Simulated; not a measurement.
# C4H9F3NTa: single points with varied inputs

How do the results and run time of C4H9F3NTa respond when the settings are drawn wide?

The runs use an electronic-structure code, Gaussian basis; the settings change from run to run.

## Step 1: The relaxed structure

The structure was relaxed beforehand with PBE0-D4 in a triple-zeta def2 set. Ta takes a core potential in def2 sets; no spin-orbit term is included.

SMILES `CC(C)(C)[N]=[Ta]([F])([F])[F]`, 18 atoms, charge 0, spin multiplicity 1.

Atoms are counted from 1 here; the program's logs count them from 0.

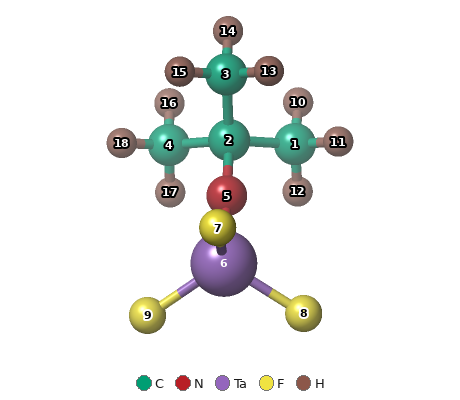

The structure; carbon teal, nitrogen red, tantalum purple, fluorine yellow, hydrogen brown; atoms are numbered from 1 in the order of the file.

## Step 2: SPW92/def2-mTZVP

The input, in.yaml:

```yaml
crystal:
  periodic: [false, false, false]
  atoms:
    - {symbol: C, position_ang: [-1.238155, -1.222391, 0.195616]}
    - {symbol: C, position_ang: [-0.077856, -0.254798, 0.419389]}
    - {symbol: C, position_ang: [-0.416655, 0.723826, 1.541914]}
    - {symbol: C, position_ang: [1.194537, -1.027751, 0.760207]}
    - {symbol: N, position_ang: [0.143183, 0.488064, -0.789441]}
    - {symbol: Ta, position_ang: [0.411634, 1.393273, -2.265141]}
    - {symbol: F, position_ang: [0.185682, 3.217583, -1.864826]}
    - {symbol: F, position_ang: [-0.854242, 0.811569, -3.529421]}
    - {symbol: F, position_ang: [2.165598, 1.034739, -2.843399]}
    - {symbol: H, position_ang: [-1.429706, -1.802900, 1.101378]}
    - {symbol: H, position_ang: [-2.147364, -0.676745, -0.064550]}
    - {symbol: H, position_ang: [-1.008503, -1.914540, -0.616952]}
    - {symbol: H, position_ang: [-1.316699, 1.291221, 1.296838]}
    - {symbol: H, position_ang: [-0.590440, 0.185396, 2.476782]}
    - {symbol: H, position_ang: [0.402660, 1.428906, 1.695717]}
    - {symbol: H, position_ang: [1.055248, -1.604349, 1.677931]}
    - {symbol: H, position_ang: [1.451429, -1.717458, -0.046254]}
    - {symbol: H, position_ang: [2.031850, -0.342341, 0.905814]}
basis:
  gaussian: {orbitals: def2-mTZVP}
hamiltonian: {xc: {name: SPW92}}
```

On the command line:

```sh
> dft run in.yaml --threads 4 --pin off --events-out ev --progress --plain --max-ram 66560MiB --backend cpu
```

Standard output:

```text
Functional definition: SPW92
  name "SPW92"
  cite "Dirac, Proc. Camb. Phil. Soc. 26, 376 (1930) doi:10.1017/S0305004100016108"
  cite "Slater, Phys. Rev. 81, 385 (1951) doi:10.1103/PhysRev.81.385"
  cite "Perdew & Wang, Phys. Rev. B 45, 13244 (1992) doi:10.1103/PhysRevB.45.13244"
  exchange = slater_x
  correlation = pw_c
2036 factors; their error is unknown
mean field evaluation 1: about -15355.6645 eV, gradient 1.3e2 eV
mean field evaluation 2: about -14756.5124 eV, gradient 4.3e2 eV
mean field evaluation 4: about -15385.4261 eV, gradient 6.0e1 eV
mean field evaluation 8: about -15392.2352 eV, gradient 9.2e-1 eV
mean field evaluation 16: about -15392.1597 eV, gradient 1.0e-2 eV
mean field -15392.15974916 eV, -565.6514376012 hartree, gradient 3.9e-5 eV, S^2 0.000000; 0 other end points of the search recorded, 0 dependent functions left out
reference -15392.15980175 eV, -565.6514395336 hartree; 40, 40 occupied and 175, 175 virtual orbitals, 2036 factors
Total energy: -15392.15980175 eV, -565.6514395336 hartree
```

It took 3.2 s on 4 threads of AMD EPYC 7R13, shared host; peak memory 0.38 GiB.

## Step 3: B97/ANO-RCC-VTZP

Set apart from the defaults: atoms shaken by 0.15 Å, a point charge of -1.00 e beside it.

The input, in.yaml:

```yaml
crystal:
  periodic: [false, false, false]
  atoms:
    - {symbol: C, position_ang: [-1.200969, -1.429172, 0.090643]}
    - {symbol: C, position_ang: [0.055541, -0.346033, 0.332614]}
    - {symbol: C, position_ang: [-0.394575, 0.933777, 1.447618]}
    - {symbol: C, position_ang: [1.254882, -1.059314, 0.806253]}
    - {symbol: N, position_ang: [0.121241, 0.576602, -0.866351]}
    - {symbol: Ta, position_ang: [0.433433, 1.588784, -2.296922]}
    - {symbol: F, position_ang: [0.040891, 3.204811, -1.907456]}
    - {symbol: F, position_ang: [-0.941493, 0.695593, -3.182637]}
    - {symbol: F, position_ang: [2.208290, 1.007232, -2.809695]}
    - {symbol: H, position_ang: [-1.491441, -1.786983, 1.224259]}
    - {symbol: H, position_ang: [-2.345329, -0.636380, -0.006107]}
    - {symbol: H, position_ang: [-0.818412, -2.025003, -0.428102]}
    - {symbol: H, position_ang: [-1.595974, 1.293814, 1.189227]}
    - {symbol: H, position_ang: [-0.689494, 0.236120, 2.232798]}
    - {symbol: H, position_ang: [0.208316, 1.303666, 1.584907]}
    - {symbol: H, position_ang: [1.230312, -1.590987, 1.702917]}
    - {symbol: H, position_ang: [1.427926, -1.533123, 0.189613]}
    - {symbol: H, position_ang: [1.923068, -0.443363, 0.932981]}
basis:
  gaussian: {orbitals: ANO-RCC-VTZP, point_charges: [{charge: -1.00, position_ang: [5.681, -0.489, -0.032]}]}
hamiltonian: {xc: {name: B97}}
```

On the command line:

```sh
> dft run in.yaml --threads 4 --pin off --events-out ev --progress --plain --max-ram 66560MiB --backend cuda --devices 0, --max-vram 37GiB
```

Standard output (excerpt; [...] marks lines left out):

```text
Functional definition: B97
  name "B97"
  cite "Becke, J. Chem. Phys. 107, 8554 (1997) doi:10.1063/1.475007"
[...]
      + integral(e_c_pw_opposite_spin*poly(b97_u_opposite, cos0, cos1, cos2))
3462 factors; their error is unknown
[...]
mean field -438631.56591631 eV, -16119.4127322704 hartree, gradient 4.8e-5 eV, S^2 0.000000; 0 other end points of the search recorded, 0 dependent functions left out
reference -438631.56598766 eV, -16119.4127348927 hartree; 70, 70 occupied and 400, 400 virtual orbitals, 3462 factors
Total energy: -438631.56598766 eV, -16119.4127348927 hartree
Relativity: scalar
```

Wall time 12 s (1 × H100 (card shared with other runs) with 4 threads of AMD EPYC 7R13, shared host); peak host memory 1.6 GiB.

## Step 4: revPBE0/def2-SVP

Options: D3(BJ) dispersion.

The input, in.yaml:

```yaml
crystal:
  periodic: [false, false, false]
  atoms:
    - {symbol: C, position_ang: [-1.238155, -1.222391, 0.195616]}
    - {symbol: C, position_ang: [-0.077856, -0.254798, 0.419389]}
    - {symbol: C, position_ang: [-0.416655, 0.723826, 1.541914]}
    - {symbol: C, position_ang: [1.194537, -1.027751, 0.760207]}
    - {symbol: N, position_ang: [0.143183, 0.488064, -0.789441]}
    - {symbol: Ta, position_ang: [0.411634, 1.393273, -2.265141]}
    - {symbol: F, position_ang: [0.185682, 3.217583, -1.864826]}
    - {symbol: F, position_ang: [-0.854242, 0.811569, -3.529421]}
    - {symbol: F, position_ang: [2.165598, 1.034739, -2.843399]}
    - {symbol: H, position_ang: [-1.429706, -1.802900, 1.101378]}
    - {symbol: H, position_ang: [-2.147364, -0.676745, -0.064550]}
    - {symbol: H, position_ang: [-1.008503, -1.914540, -0.616952]}
    - {symbol: H, position_ang: [-1.316699, 1.291221, 1.296838]}
    - {symbol: H, position_ang: [-0.590440, 0.185396, 2.476782]}
    - {symbol: H, position_ang: [0.402660, 1.428906, 1.695717]}
    - {symbol: H, position_ang: [1.055248, -1.604349, 1.677931]}
    - {symbol: H, position_ang: [1.451429, -1.717458, -0.046254]}
    - {symbol: H, position_ang: [2.031850, -0.342341, 0.905814]}
basis:
  gaussian: {orbitals: def2-SVP}
hamiltonian: {xc: {name: revPBE0}, dispersion: d3bj}
output: {forces: true}
```

On the command line:

```sh
> dft run in.yaml --threads 4 --pin off --events-out ev --progress --plain --max-ram 66560MiB --backend cpu
```

Standard output (excerpt; [...] marks lines left out):

```text
Functional definition: revPBE0
  name "revPBE0"
  cite "Zhang & Yang, Phys. Rev. Lett. 80, 890 (1998) doi:10.1103/PhysRevLett.80.890"
  cite "Adamo & Barone, J. Chem. Phys. 110, 6158 (1999) doi:10.1063/1.478522"
  cite "Perdew, Burke & Ernzerhof, Phys. Rev. Lett. 77, 3865 (1996) doi:10.1103/PhysRevLett.77.3865"
[...]
1889 factors; integrals over basis functions are off by at most 1.4e-3 eV
[...]
mean field -15477.29652070 eV, -568.7801562473 hartree, gradient 3.2e-5 eV, S^2 0.000000; 0 other end points of the search recorded, 0 dependent functions left out
[...]
reference -15477.29658412 eV, -568.7801585780 hartree; 40, 40 occupied and 149, 149 virtual orbitals, 1889 factors
Total energy: -15478.26650806 eV, -568.8158026255 hartree
Atom 0 at    -1.238155    -1.222391     0.195616 Å, force     0.046409     0.031490     0.025215 eV/Å
[...]
Atom 8 at     2.165598     1.034739    -2.843399 Å, force     0.331219    -0.113820    -0.042594 eV/Å
Atom 9 at    -1.429706    -1.802900     1.101378 Å, force    -0.057587    -0.150361     0.218188 eV/Å
Atom 10 at    -2.147364    -0.676745    -0.064550 Å, force    -0.233211     0.139861    -0.072025 eV/Å
Atom 11 at    -1.008503    -1.914540    -0.616952 Å, force     0.056689    -0.175131    -0.212732 eV/Å
Atom 12 at    -1.316699     1.291221     1.296838 Å, force    -0.228871     0.150011    -0.065152 eV/Å
Atom 13 at    -0.590440     0.185396     2.476782 Å, force    -0.045456    -0.121676     0.238010 eV/Å
Atom 14 at     0.402660     1.428906     1.695717 Å, force     0.208709     0.185037     0.036448 eV/Å
Atom 15 at     1.055248    -1.604349     1.677931 Å, force    -0.021798    -0.147558     0.226494 eV/Å
Atom 16 at     1.451429    -1.717458    -0.046254 Å, force     0.069374    -0.174148    -0.209805 eV/Å
Atom 17 at     2.031850    -0.342341     0.905814 Å, force     0.217095     0.175950     0.032424 eV/Å
Dipole moment:    -0.049780    -0.167177     0.272130 e Å
```

Run time: 7 s. Hardware: 4 threads of AMD EPYC 7R13, shared host; peak memory 0.66 GiB.

Largest force 0.353 eV/Å, dipole 1.55 D.

## Step 5: PBEsol/def2-SVP

Options: unrestricted orbitals, coordinates scaled by 1.12, a grid of angular degree 11, D4 dispersion, the search for lower states set to light.

The input, in.yaml:

```yaml
crystal:
  periodic: [false, false, false]
  atoms:
    - {symbol: C, position_ang: [-1.386734, -1.369078, 0.219090]}
    - {symbol: C, position_ang: [-0.087199, -0.285374, 0.469716]}
    - {symbol: C, position_ang: [-0.466653, 0.810685, 1.726944]}
    - {symbol: C, position_ang: [1.337881, -1.151081, 0.851431]}
    - {symbol: N, position_ang: [0.160365, 0.546632, -0.884174]}
    - {symbol: Ta, position_ang: [0.461030, 1.560465, -2.536958]}
    - {symbol: F, position_ang: [0.207964, 3.603692, -2.088606]}
    - {symbol: F, position_ang: [-0.956751, 0.908957, -3.952952]}
    - {symbol: F, position_ang: [2.425470, 1.158908, -3.184607]}
    - {symbol: H, position_ang: [-1.601271, -2.019248, 1.233543]}
    - {symbol: H, position_ang: [-2.405047, -0.757955, -0.072296]}
    - {symbol: H, position_ang: [-1.129523, -2.144285, -0.690986]}
    - {symbol: H, position_ang: [-1.474703, 1.446167, 1.452459]}
    - {symbol: H, position_ang: [-0.661293, 0.207644, 2.773995]}
    - {symbol: H, position_ang: [0.450979, 1.600374, 1.899203]}
    - {symbol: H, position_ang: [1.181878, -1.796871, 1.879283]}
    - {symbol: H, position_ang: [1.625601, -1.923553, -0.051805]}
    - {symbol: H, position_ang: [2.275672, -0.383422, 1.014512]}
basis:
  gaussian: {orbitals: def2-SVP, final_grid: {core_spheres: 5, valence_spheres: 4, degree: 11}}
magnetization: {spin_polarized: true, initial_magnetization: 0}
hamiltonian: {xc: {name: PBEsol}, dispersion: d4}
scf: {lower_state_search: light}
output: {forces: true}
```

Same command.

Standard output (excerpt; [...] marks lines left out):

```text
Functional definition: PBEsol
  name "PBEsol"
  cite "Perdew et al., Phys. Rev. Lett. 100, 136406 (2008) doi:10.1103/PhysRevLett.100.136406"
  cite "Perdew, Burke & Ernzerhof, Phys. Rev. Lett. 77, 3865 (1996) doi:10.1103/PhysRevLett.77.3865"
  parent pbesol
[...]
2074 factors; their error is unknown
[...]
mean field -15413.35868046 eV, -566.4304839572 hartree, gradient 2.0e-5 eV, S^2 0.000000; 0 other end points of the search recorded, 0 dependent functions left out
[...]
reference -15413.35872524 eV, -566.4304856027 hartree; 40, 40 occupied and 149, 149 virtual orbitals, 2074 factors
Total energy: -15413.51134080 eV, -566.4360941213 hartree
Atom 0 at    -1.386734    -1.369078     0.219090 Å, force     0.340011     0.389207    -0.024435 eV/Å
Atom 1 at    -0.087199    -0.285374     0.469716 Å, force     0.074734     0.037255    -0.332899 eV/Å
[...]
Atom 8 at     2.425470     1.158908    -3.184607 Å, force    -3.901804     0.529968     1.363223 eV/Å
Atom 9 at    -1.601271    -2.019248     1.233543 Å, force     0.574934     1.517495    -2.164651 eV/Å
Atom 10 at    -2.405047    -0.757955    -0.072296 Å, force     2.322292    -1.284724     0.650842 eV/Å
Atom 11 at    -1.129523    -2.144285    -0.690986 Å, force    -0.523114     1.727592     1.960295 eV/Å
Atom 12 at    -1.474703     1.446167     1.452459 Å, force     2.197094    -1.420580     0.582910 eV/Å
Atom 13 at    -0.661293     0.207644     2.773995 Å, force     0.464800     1.204423    -2.411869 eV/Å
Atom 14 at     0.450979     1.600374     1.899203 Å, force    -1.981618    -1.758250    -0.382147 eV/Å
Atom 15 at     1.181878    -1.796871     1.879283 Å, force     0.209598     1.490781    -2.249116 eV/Å
Atom 16 at     1.625601    -1.923553    -0.051805 Å, force    -0.664935     1.719592     1.931866 eV/Å
Atom 17 at     2.275672    -0.383422     1.014512 Å, force    -2.149508    -1.638125    -0.387254 eV/Å
Dipole moment:    -0.098412    -0.326605     0.537371 e Å
```

Run time: 4 s. Hardware: 4 threads of AMD EPYC 7R13, shared host; peak memory 0.3 GiB.

Largest force 4.167 eV/Å, dipole 3.06 D, ⟨S²⟩ 0.000.

(Continued in part 2 of 2.)
